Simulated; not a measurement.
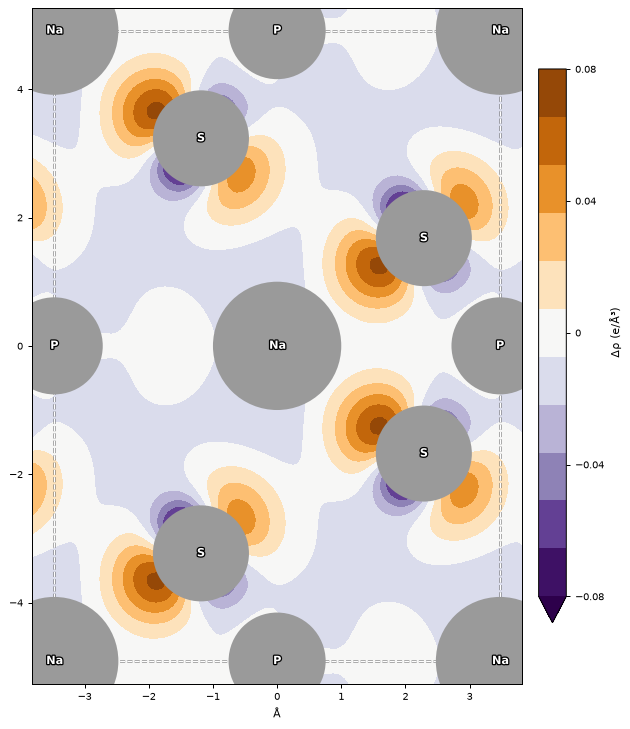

*Na3PS4. Density of the crystal less the densities of its Na sublattice and of the rest (P and S), each computed alone with the atoms in place (the rest with spin, the Na sublattice without): a map on the (011̄) plane of the conventional cell, with grey discs over the atomic cores. Cores are masked to 1.0 Å (Na), 0.8 Å (P) and 0.7 Å (S).*

Space group I-43m; not relaxed (largest force 0.3 eV/Å). The cell comes from a database of computed structures, not from a measurement.

Level of theory: DFT PBE, scalar-relativistic, plane waves, PAW.

Core electrons are frozen (PAW), so the fields are smoothed inside the atomic spheres.

Question: How does charge move when the Na sublattice is put in?

Answer: Over the whole cell, outside the masked cores, the largest gain, 0.07 e/Å³, lies 0.9 Å from a sulfur nucleus, and the largest loss lies at the edge of the masked core of S. About 0.3 e is rearranged for each Na atom. By Bader's partition Na carries +0.85 e, so it gives electrons to the rest.

Question: What is E(crystal) − E(Na sublattice) − E(rest) for each Na atom?

Answer: E(crystal) − E(Na sublattice) − E(rest) is −3.3 eV for each Na atom (negative: bound). The references are the frozen sublattices, not the elements, so this isn't a formation energy. A moment in a sublattice run without spin would make it less negative.

Time and hardware: 3 timed runs behind this (inputs of 3 to 8 atoms) took 15 to 62 s of wall time each, on 2 threads of Arm Neoverse N1. Launch command: `dft run input.yaml --threads 2 --pin off --max-ram 4096MiB --backend cpu --events-out ev --progress --plain --runs-dir out`. The hosts were shared with other jobs. The program was a development build.
